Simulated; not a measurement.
**AlCuCl4 (P-42c), small polaron or free electron**

Question: is an added electron in AlCuCl4 (P-42c) a free carrier or a small polaron? The trial puts it on one Cu atom. The model is a cell of 48 host atoms; several levels of theory are compared, with their cost.

Main program and level: unnamed code; plane-wave PAW DFT, PBE0 form with 0.315 exact exchange; relaxation of all atoms of a supercell at fixed charge in a uniform background; PAW set soft_1.

In doubt: a hybrid run on one k-point, which bears on gaps, levels and energies.

### 1. Set-up

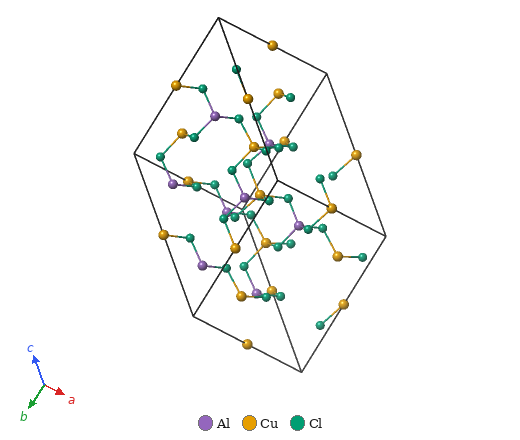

The starting structure, seen from a free direction (aluminium purple, copper orange, chlorine teal). Bonds to atoms that aren't drawn are left out. Some periodic images of atoms are drawn too.

The cell holds 48 atoms: 8 Al, 8 Cu and 32 Cl. Cell: a = 12.498 Å, b = 12.498 Å, c = 12.498 Å, α = 128.7°, β = 128.7°, γ = 75.6°. It derives from AlCuCl4 (space group P-42c). Nearest the centre at fractional (0.250, 0.750, 0.500): Cu14 at 0.00 Å, Cl30 at 2.44 Å, Cl26 at 2.44 Å, Cl46 at 2.44 Å, Cl34 at 2.44 Å, Al2 at 3.66 Å, Al6 at 3.66 Å, Al5 at 3.66 Å. The cell carries charge −1.

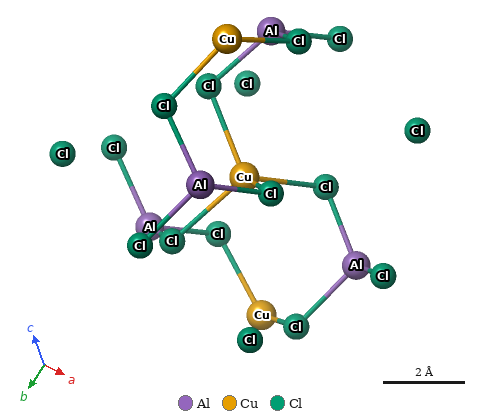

The atoms within 5 Å of the centre. Bonds to atoms that aren't drawn are left out.

The host's dielectric constants go in as inputs: (3.12, 3.12, 3.29) for the electrons alone, (4.27, 4.27, 5.44) with the ions, computed on the host (DFPT, PBEsol).

The cell's shortest repeat is 10.8 Å.

The centre named in tables marks the trial (one Cu atom), and distances without another origin count from it. The distances above are those of the displaced start.

### 2. Relaxation with the electron, PBE0 (α = 0.315)

A share of exact exchange removes much of the self-interaction that would spread the carrier over the cell. Its share α is set to 1/ε∞ of the host. A carrier doesn't trap itself from the perfect lattice, where equivalent sites compete, so the atoms around the trial site start displaced and the spin starts there. The total moment is locked to that of one carrier.

Contents of qm1_M1_trap.hrelax/input.yaml:

```yaml
crystal:
  lattice:
    - [-5.4141289, 5.4141289, 9.87795527]
    - [5.4141289, -5.4141289, 9.87795527]
    - [5.4141289, 5.4141289, -9.87795527]
  atoms:
    - { symbol: Al, position: [0.375, 0.125, 0.25] }
    - { symbol: Al, position: [0.375, 0.625, 0.75] }
    - { symbol: Al, position: [0.875, 0.125, 0.75] }
    - { symbol: Al, position: [0.875, 0.625, 0.25] }
    - { symbol: Al, position: [0.375, 0.125, 0.75] }
    - { symbol: Al, position: [0.375, 0.625, 0.25] }
    - { symbol: Al, position: [0.875, 0.125, 0.25] }
    - { symbol: Al, position: [0.875, 0.625, 0.75] }
    - { symbol: Cu, position: [0.0, 0.0, 0.0] }
    - { symbol: Cu, position: [0.0, 0.5, 0.5] }
    - { symbol: Cu, position: [0.5, 0.0, 0.5] }
    - { symbol: Cu, position: [0.5, 0.5, 0.0] }
    - { symbol: Cu, position: [0.25, 0.25, 0.0] }
    - { symbol: Cu, position: [0.25, 0.75, 0.5], spin: 1.0 }
    - { symbol: Cu, position: [0.75, 0.25, 0.5] }
    - { symbol: Cu, position: [0.75, 0.75, 0.0] }
    - { symbol: Cl, position: [0.053711, 0.071429, 0.25116] }
    - { symbol: Cl, position: [0.053711, 0.571429, 0.75116] }
    - { symbol: Cl, position: [0.553711, 0.071429, 0.75116] }
    - { symbol: Cl, position: [0.553711, 0.571429, 0.25116] }
    - { symbol: Cl, position: [0.320269, 0.302551, 0.74884] }
    - { symbol: Cl, position: [0.320269, 0.802551, 0.24884] }
    - { symbol: Cl, position: [0.820269, 0.302551, 0.24884] }
    - { symbol: Cl, position: [0.820269, 0.802551, 0.74884] }
    - { symbol: Cl, position: [0.321429, 0.303711, 0.25116] }
    - { symbol: Cl, position: [0.326052, 0.807133, 0.767506] }
    - { symbol: Cl, position: [0.821429, 0.303711, 0.75116] }
    - { symbol: Cl, position: [0.821429, 0.803711, 0.25116] }
    - { symbol: Cl, position: [0.196289, 0.447449, 0.017719] }
    - { symbol: Cl, position: [0.192867, 0.960373, 0.518919] }
    - { symbol: Cl, position: [0.696289, 0.447449, 0.517719] }
    - { symbol: Cl, position: [0.696289, 0.947449, 0.017719] }
    - { symbol: Cl, position: [0.429731, 0.178571, 0.982281] }
    - { symbol: Cl, position: [0.441454, 0.673948, 0.481081] }
    - { symbol: Cl, position: [0.929731, 0.178571, 0.482281] }
    - { symbol: Cl, position: [0.929731, 0.678571, 0.982281] }
    - { symbol: Cl, position: [0.428571, 0.179731, 0.482281] }
    - { symbol: Cl, position: [0.428571, 0.679731, 0.982281] }
    - { symbol: Cl, position: [0.928571, 0.179731, 0.982281] }
    - { symbol: Cl, position: [0.928571, 0.679731, 0.482281] }
    - { symbol: Cl, position: [0.197449, 0.446289, 0.517719] }
    - { symbol: Cl, position: [0.197449, 0.946289, 0.017719] }
    - { symbol: Cl, position: [0.697449, 0.446289, 0.017719] }
    - { symbol: Cl, position: [0.697449, 0.946289, 0.517719] }
    - { symbol: Cl, position: [0.052551, 0.070269, 0.74884] }
    - { symbol: Cl, position: [0.039627, 0.558546, 0.232494] }
    - { symbol: Cl, position: [0.552551, 0.070269, 0.24884] }
    - { symbol: Cl, position: [0.552551, 0.570269, 0.74884] }
  host:
    repeats: [1, 1, 1]
    atoms:
      - { symbol: Al, position: [0.375, 0.125, 0.25] }
      - { symbol: Al, position: [0.375, 0.625, 0.75] }
      # ... 46 more atoms of the perfect host
total_charge: -1
basis:
  ecutwfc: 420
  xc_grid: 2
hamiltonian:
  xc: { preset: pbe0, exx: 0.315 }
  pseudopotentials: { kind: paw, paw: { folder: soft_1 } }
kpoints:
  mp_grid: { grid: [1, 1, 1] }
magnetization:
  spin_polarized: true
  initial_magnetization: 1
  spin_locking: { lock_magnetization: hard }
scf:
  occupations: { method: fixed }
  max_iter: 80
output:
  forces: true
  charged_corrections:
    epsilon: [3.12, 3.12, 3.29]
    static_epsilon: [4.27, 4.27, 5.44]
    defect_position: [0.25, 0.75, 0.5]
relax:
  f_tol: 0.03
  max_steps: 45
  random_displacement: { amplitude: 0.02, seed: 1779 }
checkpoint:
  write: "../qm1_M1_trap.hrelax.run"
  compress: false
  write_wavefunctions: true
  write_every: 100000
```

Launch:

```sh
> dft run input.yaml --threads 8 --pin off --max-ram 17899MiB --backend cpu --events-out ev --progress --plain --runs-dir out
```

Numbers of over 12 decimals in the logs are rounded to 6 here.

Log:

```text
[... repeated set-up lines and file paths are left out, and long positions are rounded to six places ...]
Engine: dft, aarch64-unknown-linux-gnu
Pseudopotentials: kind: paw
Pseudopotential: Al, paw, valence charge 3, recommended cutoff 420 eV (normal), soft_1/Al.paw
Pseudopotential: Cu, paw, valence charge 19, recommended cutoff 420 eV (normal), soft_1/Cu.paw
Pseudopotential: Cl, paw, valence charge 7, recommended cutoff 420 eV (normal), soft_1/Cl.paw
Functional definition: unnamed
  parameter a_1 = 0.315
  exchange = (1 - a_1)*pbe_x + a_1*exact_x
  correlation = pbe_c
davidson cushion auto → on  (no smearing: the cushion is to keep the highest requested band from converging to the state above it; pin scf.eigensolver.cushion to override)
Crystal: 48 atoms, lattice volume = 1158.202 Å³
Basis set: ecut = 420 eV, 22517 PW (Γ), exchange–correlation on 180×180×180 points (8 copies of the dense FFT grid, shifted against one another)
Bands: 249, of which v1, the nominal top of the filled ones, is band 201 counted from 1 (200 counted from 0)
Symmetry: 1 space group operations
k-points: 1
Non-local potential: Al, projectors of the file, l = 0: 2, l = 1: 2, l = 2: 1
Non-local potential: Cu, projectors of the file, l = 0: 3, l = 1: 2, l = 2: 3, l = 3: 1
Non-local potential: Cl, projectors of the file, l = 0: 2, l = 1: 2, l = 2: 1
PAW form: soft (Blöchl's): semilocal exchange-correlation on the pseudo side does not see the compensation charge
PAW frozen core: Al, regenerated for the run's functional, and the local potential with it (the file was generated under x = pbe(κ = 0.804, μ = 0.219515), c = pbe(β = 0.066725))
PAW frozen core: Cu, regenerated for the run's functional, and the local potential with it (the file was generated under x = pbe(κ = 0.804, μ = 0.219515), c = pbe(β = 0.066725))
PAW frozen core: Cl, regenerated for the run's functional, and the local potential with it (the file was generated under x = pbe(κ = 0.804, μ = 0.219515), c = pbe(β = 0.066725))
PAW one-centre angular grid: Al, 110 points (default); XC on 64 Gauss nodes
PAW one-centre angular grid: Cu, 590 points (default); XC on 64 Gauss nodes
PAW one-centre angular grid: Cl, 110 points (default); XC on 64 Gauss nodes
Initial density: superposition of atomic densities (chi_scale 0.1, normalization cell, long waves kept (reshape's long-wave potential 0.11 eV rms))
Starting moments: Σ|m| = 1 μB on 1 of 48 sites
Initial wavefunctions: pseudopotential atomic-orbital guess
Functional: x = pbe(κ = 0.804, μ = 0.219515), c = pbe(β = 0.066725), warm-up for x = 0.685 pbe(κ = 0.804, μ = 0.219515) + 0.315 exact, c = pbe(β = 0.066725)
iter 1 solved again at ethr=2.79e-2 eV; its pass at ethr=1.00e-1 eV (dr2=1.12e2 eV) is discarded
SCF iter   1: F=—  HF=-91925.564603 eV  |F-HF|=—  |Δ(HF+E_count)|=         —  Δρ=5.71e-2 (↑4.76e-2 ↓5.71e-2)  dr2=1.12e2  dr2_m=2.10e0  M=1.000 μB ∫|m|=1.003 μB  β_m=0.30  ethr=2.79e-2  ⟨swp⟩=5.5  Hψ=2747  notcnv=0
preconditioner: auto → none  [insulator: Δε(μ)=0.677 eV  Ē_g=12.080 eV  n_scr=226 (ndim 8)  ℏωp=20.0 eV  f_vac=0.043]
iter 2 solved again at ethr=1.05e-3 eV; its pass at ethr=2.79e-2 eV (dr2=4.21e0 eV) is discarded
SCF iter   2: F=—  HF=-91895.913994 eV  |F-HF|=—  |Δ(HF+E_count)|=    2.97e1  Δρ=2.07e-2 (↑2.07e-2 ↓1.60e-2)  dr2=5.43e0  dr2_m=1.08e0  M=1.000 μB ∫|m|=1.024 μB  β_m=0.29  ethr=1.05e-3  ⟨swp⟩=9.0  Hψ=2635  notcnv=0  defer=4
eigensolver tolerance schedule calibrated: the retry pair's looser diagonalisation under-reported the residual by θ = 0.22 (0.16/decade); [...]
SCF iter   3: F=—  HF=-91894.061965 eV  |F-HF|=—  |Δ(HF+E_count)|=    1.85e0  Δρ=1.13e-2 (↑9.56e-3 ↓1.13e-2)  dr2=1.97e0  dr2_m=6.76e-1  M=1.000 μB ∫|m|=1.024 μB  β_m=0.41  ethr=5.48e-4  ⟨swp⟩=4.5  Hψ=1531  notcnv=0
SCF iter   4: F=—  HF=-91894.135795 eV  |F-HF|=—  |Δ(HF+E_count)|=   7.38e-2  Δρ=8.39e-3 (↑8.39e-3 ↓5.94e-3)  dr2=7.82e-1  dr2_m=1.53e-1  M=1.000 μB ∫|m|=1.043 μB  β_m=0.52  ethr=1.99e-4  ⟨swp⟩=4.0  Hψ=1550  notcnv=0
SCF iter   5: F=—  HF=-91894.356794 eV  |F-HF|=—  |Δ(HF+E_count)|=   2.21e-1  Δρ=3.08e-3 (↑2.81e-3 ↓3.08e-3)  dr2=1.63e-1  dr2_m=3.30e-2  M=1.000 μB ∫|m|=1.056 μB  β_m=0.64  ethr=7.89e-5  ⟨swp⟩=4.0  Hψ=1444  notcnv=0
SCF iter   6: F=—  HF=-91894.701727 eV  |F-HF|=—  |Δ(HF+E_count)|=   3.45e-1  Δρ=6.39e-3 (↑6.39e-3 ↓6.05e-3)  dr2=1.23e0  dr2_m=1.89e-3  M=1.000 μB ∫|m|=1.071 μB  β_m=0.43  ethr=1.65e-5  ⟨swp⟩=5.0  Hψ=1765  notcnv=0  recentre
SCF iter   7: F=—  HF=-91894.425194 eV  |F-HF|=—  |Δ(HF+E_count)|=   2.77e-1  Δρ=1.39e-3 (↑1.24e-3 ↓1.39e-3)  dr2=6.15e-2  dr2_m=1.96e-4  M=1.000 μB ∫|m|=1.075 μB  β_m=0.41  ethr=1.65e-5  ⟨swp⟩=4.0  Hψ=1680  notcnv=0
SCF iter   8: F=—  HF=-91894.412687 eV  |F-HF|=—  |Δ(HF+E_count)|=   1.25e-2  Δρ=2.61e-4 (↑2.19e-4 ↓2.61e-4)  dr2=2.31e-3  dr2_m=2.21e-5  M=1.000 μB ∫|m|=1.079 μB  β_m=0.41  ethr=6.21e-6  ⟨swp⟩=4.0  Hψ=1278  notcnv=0
SCF iter   9: F=—  HF=-91894.412468 eV  |F-HF|=—  |Δ(HF+E_count)|=   2.19e-4  Δρ=1.65e-4 (↑1.65e-4 ↓1.35e-4)  dr2=5.65e-4  dr2_m=1.06e-5  M=1.000 μB ∫|m|=1.081 μB  β_m=0.39  ethr=2.33e-7  ⟨swp⟩=4.0  Hψ=1659  notcnv=0
SCF iter  10: F=—  HF=-91894.413574 eV  |F-HF|=—  |Δ(HF+E_count)|=   1.11e-3  Δρ=4.83e-5 (↑4.83e-5 ↓3.06e-5)  dr2=3.55e-5  dr2_m=4.89e-6  M=1.000 μB ∫|m|=1.082 μB  β_m=0.41  ethr=5.71e-8  ⟨swp⟩=4.0  Hψ=1324  notcnv=0
SCF iter  11: F=—  HF=-91894.413581 eV  |F-HF|=—  |Δ(HF+E_count)|=   6.74e-6  Δρ=3.18e-5 (↑1.99e-5 ↓3.18e-5)  dr2=1.76e-5  dr2_m=2.68e-6  M=1.000 μB ∫|m|=1.083 μB  β_m=0.41  ethr=3.58e-9  ⟨swp⟩=4.5  Hψ=1646  notcnv=0
SCF iter  12: F=—  HF=-91894.413583 eV  |F-HF|=—  |Δ(HF+E_count)|=   1.65e-6  Δρ=1.13e-5 (↑8.72e-6 ↓1.13e-5)  dr2=6.97e-7  dr2_m=8.80e-7  M=1.000 μB ∫|m|=1.084 μB  β_m=0.52  ethr=1.77e-9  ⟨swp⟩=4.0  Hψ=1424  notcnv=0
SCF iter  13: F=—  HF=-91894.413584 eV  |F-HF|=—  |Δ(HF+E_count)|=   1.25e-6  Δρ=8.87e-6 (↑8.77e-6 ↓8.87e-6)  dr2=1.99e-6  dr2_m=1.50e-7  M=1.000 μB ∫|m|=1.084 μB  β_m=0.46  ethr=7.04e-11  ⟨swp⟩=5.5  Hψ=1765  notcnv=0
SCF iter  14: F=—  HF=-91894.413584 eV  |F-HF|=—  |Δ(HF+E_count)|=   2.00e-7  Δρ=6.03e-6 (↑4.93e-6 ↓6.03e-6)  dr2=8.46e-7  dr2_m=2.46e-8  M=1.000 μB ∫|m|=1.084 μB  β_m=0.37  ethr=7.04e-11  ⟨swp⟩=5.0  Hψ=1675  notcnv=0
SCF iter  15: F=-91894.413584 eV  HF=-91894.413584 eV  |F-HF|=2.91e-10  |Δ(HF+E_count)|=   1.73e-7  Δρ=1.43e-6 (↑1.43e-6 ↓1.34e-6)  dr2=1.77e-8  dr2_m=1.53e-8  M=1.000 μB ∫|m|=1.084 μB  ethr=7.04e-11  ⟨swp⟩=4.0  Hψ=1361  notcnv=0
SCF 1 converged in 15 iterations: F = -91894.413584 eV  dr2 = 1.77e-8
  greatest PAW one-centre occupation: 1.000 electrons in one spin orbital (limit 2), on the Cu atom at site 13 (counted from 0), in its partial waves of l = 0
[...]
this state was not tested for a lower state beside it, because the functional holds exact exchange (a hybrid, or Hartree-Fock), whose exchange loop this test does not read (fock_operator); [...]
relax step   1: F+E_penalty+E_count = -91933.10616036 eV  Δ(F+E_penalty+E_count) = +0.000e0 eV  max|allowed force component| = 6.496e-1 eV/Å  Δτ_max = 0.0000 Å  (29 SCF iters, accepted)
[... the SCF cycles and remarks between the steps are left out from here to the last step ...]
relax step   2: F+E_penalty+E_count = -91933.41270578 eV  Δ(F+E_penalty+E_count) = -3.065e-1 eV  max|allowed force component| = 2.752e-1 eV/Å  Δτ_max = 0.0673 Å  (11 SCF iters, dr2 threshold 2.64e-5 eV, accepted)
relax step   3: F+E_penalty+E_count = -91933.53085970 eV  Δ(F+E_penalty+E_count) = -1.182e-1 eV  max|allowed force component| = 1.100e-2 eV/Å  Δτ_max = 0.0661 Å  (17 SCF iters, dr2 threshold 4.73e-6 eV, accepted)
iter 1 solved again at ethr=2.84e-12 eV; its pass at ethr=1.00e-1 eV (dr2=1.14e-8 eV) is discarded
SCF iter   1: F=—  HF=-91933.530860 eV  |F-HF|=—  |Δ(HF+E_count)|=         —  Δρ=9.13e-7 (↑5.39e-7 ↓9.13e-7)  dr2=1.55e-8  dr2_m=2.09e-9  M=1.000 μB ∫|m|=1.118 μB  β_m=0.30  ethr=1.56e-11 (applied; sched 2.84e-12)  ⟨swp⟩=12.0  Hψ=1812  notcnv=0
SCF iter   2: F=-91933.530860 eV  HF=-91933.530860 eV  |F-HF|=1.69e-9  |Δ(HF+E_count)|=   4.90e-9  Δρ=4.57e-7 (↑3.81e-7 ↓4.57e-7)  dr2=2.84e-9  dr2_m=1.18e-9  M=1.000 μB ∫|m|=1.118 μB  ethr=7.86e-12 (applied; sched 2.84e-12)  ⟨swp⟩=4.0  Hψ=1114  notcnv=0  defer=8
SCF 11 converged in 2 iterations: F = -91933.530860 eV  dr2 = 2.84e-9
  Residual-converged pass: ⟨swp⟩=2.0  Hψ=677  notcnv=0  max |occ|·‖R‖ = 5.7e-6 eV (tolerance 6.7e-6 eV)  dr2=2.70e-9  dr2_m=1.19e-9  dr2_onsite=1.15e-9  max |Δocc| = 0.0e0
hybrid outer 1: dexx = +4.004e-10 eV, tail = 1.03e-8 eV
SCF iter   1: F=—  HF=-91933.530860 eV  |F-HF|=—  |Δ(HF+E_count)|=         —  Δρ=4.16e-7 (↑4.13e-7 ↓4.16e-7)  dr2=2.08e-9  dr2_m=1.25e-9  M=1.000 μB ∫|m|=1.118 μB  β_m=0.30  ethr=1.28e-11  ⟨swp⟩=11.0  Hψ=1163  notcnv=0
SCF iter   2: F=-91933.530860 eV  HF=-91933.530860 eV  |F-HF|=1.75e-10  |Δ(HF+E_count)|=  2.76e-10  Δρ=3.07e-7 (↑3.07e-7 ↓2.88e-7)  dr2=5.88e-10  dr2_m=7.15e-10  M=1.000 μB ∫|m|=1.118 μB  ethr=8.44e-12 (applied; sched 1.00e-12)  ⟨swp⟩=10.5  Hψ=1159  notcnv=0
SCF 12 converged in 2 iterations: F = -91933.530860 eV  dr2 = 5.88e-10
  Residual-converged pass: ⟨swp⟩=2.0  Hψ=930  notcnv=0  max |occ|·‖R‖ = 6.0e-7 eV (tolerance 7.7e-7 eV)  dr2=5.79e-10  dr2_m=7.00e-10  dr2_onsite=5.94e-10  max |Δocc| = 0.0e0
hybrid outer 2: dexx = +1.308e-10 eV, tail = 3.80e-9 eV, Δε = 8.33e-6 eV (about 1.86e-5 eV left of the loop's levels), ΔF = 6.13e-5 eV/Å (tail 3.44e-3)
the filled states extend beyond the cell (their overlap across the Brillouin zone is 0.000, against 0 in a metal and nearly 1 for localised states). With one k-point a hybrid's gap, moments and forces can then be wrong. [...]
this state was not tested for a lower state beside it, because the functional holds exact exchange (a hybrid, or Hartree-Fock), whose exchange loop this test does not read (fock_operator); [...]
relax step   4: F+E_penalty+E_count = -91933.53085971 eV  Δ(F+E_penalty+E_count) = -5.210e-9 eV  max|allowed force component| = 1.096e-2 eV/Å  Δτ_max = 0.0000 Å  (4 SCF iters, accepted)
hybrid SCF converged: 2 outer / 4 inner (+0 warm-up), last move |dexx| = 1.31e-10 eV, tail = 3.80e-9 eV
Magnetization: 1.0000 μB (201.0000 up, 200.0000 down)
Absolute magnetization: 1.1380 μB (∫|ρ↑−ρ↓|, with the PAW one-centre terms)
Spin contamination: 0.0006 ħ² per cell (⟨S²⟩ above its minimum at these occupations)
Per-site moments (μB) at R_I (Å): [(0.00679268, 0.885388), (0.00683946, 0.885582), (0.00679624, 0.885372), [... 45 left out ...]
Free energy (F): -91933.530860 eV
Harris-Foulkes:  -91933.530860 eV  (|F-HF|=1.75e-10)
Internal energy: -91933.530860 eV  (E = F + TS)
E sigma→0 (E₀):  -91933.530860 eV
Fermi energy:    6.281033 (↑ 6.281033, ↓ 1.430371) eV
--- Per-component energies (eV) ---
  E_band       = -6573.357545
  E_kinetic    = 7176.841603
  E_local      = -67431.355303  (includes V_loc(G=0)·N_el)
  E_nonlocal   = 8453.275074
  E_hartree    = 28818.943347
  E_xc         = -3048.489376
  E_vxc        = -3325.434853  (∫ρ·V_xc dr)
  E_exx        = -1975.743137  (= α·E_x^exact, valence–valence)
  E_paw        = -38839.057785  (= ΣΔE_a)
  E_vpaw       = -5133.095818  (= ΣTr[D̂ρ^β])
  E_aug_tail   = 0.010889  (compensation charges beyond the density's cutoff)
  E_ewald      = -25080.974570
  E_core_change = -6.981602  (= ΣΔE_core)
  E_smearing   = -0.000000  (= −TS)
  E_closure    = 0.000002  (closes the sum)
  E_deformation_potential = -9.607788  (in the stress; not in F)
  Σ components = -91933.530860   (vs F -91933.530860, Δ=-1.46e-11)
--- Forces (eV/Å), atoms counted from 1 ---
  atom   1  Al    -0.00093356    -0.00187603     0.00405997
  atom   2  Al     0.00179099    -0.00153758     0.00078405
  [... 1 atom left out ...]
  atom   4  Al    -0.00036988    -0.00041799     0.00050868
  atom   5  Al     0.00042385    -0.00181652     0.00130699
  atom   6  Al     0.00163650     0.00167773    -0.00123720
  [... 7 atoms left out ...]
  atom  14  Cu     0.00002985     0.00034702    -0.00129924
  [... 11 atoms left out ...]
  atom  26  Cl    -0.01095452     0.00128270     0.00041000
  [... 3 atoms left out ...]
  atom  30  Cl     0.00141291     0.00852826    -0.00080904
  [... 3 atoms left out ...]
  atom  34  Cl    -0.00066083    -0.00917822     0.00225774
  [... 5 atoms left out ...]
  atom  40  Cl     0.00347267    -0.00054851    -0.00235099
  [... 5 atoms left out ...]
  atom  46  Cl     0.00840953     0.00049824    -0.00002781
  [... 2 atoms left out ...]
  max |Σ_I F_I| component: 4.93e-5 eV/Å
--- Charged-cell corrections in eV (Makov–Payne, q = -1.000 e, ε = [4.270, 4.270, 5.440]) ---
  F (periodic)     = -91933.530860  (uncorrected; the corrections below are reported, never added to it)
  E_corr1          = +0.427545  (monopole, q²α_M/2ε̄L, of the cell on which ε is isotropic)
  F Makov-Payne    = -91933.103314  (F + E_corr1; no measured alignment; for a localised charge, not one spread in a band: unchecked)
  no potential alignment in this run, which stands beside a crystal: run the host's input off dft write-host-input, and read the two finished runs by dft place-levels (neither reads a slab, a wire or a sheet, whose cell leaves a vacuum)
--- Band table (eV) ---
  k-point 0 ↑: bands = ["-114.8730", "-114.8728", "-114.8727", "-114.8726", [... 218 left out ...] "10.1476", "10.1689", "10.3234", "10.3244"]
  k-point 0 ↓: bands = ["-114.8755", "-114.8753", "-114.8752", "-114.8751", [... 218 left out ...] "10.2325", "10.2344", "10.3687", "10.3697"]
  guard bands above this table: 23 of the run's 249 bands. The solve was not asked for them (output.publish_guard_bands: true or output.eigenvalues: true publishes all)
--- Relaxed structure (4 steps of the walk, 4 accepted, 0 SCFs on fresh bases) ---
  F+E_penalty+E_count = -91933.53085971 eV   max|allowed force component| = 1.096e-2 eV/Å
  atoms:
    - { symbol: Al, position: [0.374891, 0.124865, 0.250489] }
    - { symbol: Al, position: [0.375311, 0.625414, 0.750816] }
    [... 1 atom left out ...]
    - { symbol: Al, position: [0.875061, 0.624804, 0.249936] }
    - { symbol: Al, position: [0.374343, 0.124939, 0.750112] }
    - { symbol: Al, position: [0.375298, 0.624649, 0.250646] }
    [... 7 atoms left out ...]
    - { symbol: Cu, position: [0.250094, 0.750017, 0.500361] }
    [... 11 atoms left out ...]
    - { symbol: Cl, position: [0.321974, 0.805201, 0.756554] }
    [... 3 atoms left out ...]
    - { symbol: Cl, position: [0.194751, 0.950775, 0.516560] }
    [... 3 atoms left out ...]
    - { symbol: Cl, position: [0.434390, 0.677813, 0.483705] }
    [... 5 atoms left out ...]
    - { symbol: Cl, position: [0.928325, 0.683778, 0.482925] }
    [... 5 atoms left out ...]
    - { symbol: Cl, position: [0.048979, 0.565778, 0.243959] }
    [... 2 atoms left out ...]
```

The job ended after 6 min (8 threads of Arm Neoverse V2, shared host; peak memory 3.4 GiB; 46 min of CPU time).

[end of part 1 of 2]

[Logs are printed without paths, hosts, clocks, repeated set-up lines and the standing remarks that a program may print on its own settings, such as how far it seeks lower states.]

[Hosts, paths, dates, database ids (printed as entryN), source tags and the programs' standing remarks are cut or masked in the printed files.]

[For some hosts the program warned that the k-mesh of the response run may be too coarse for force constants and the static dielectric constant; such warnings are not shown here.]
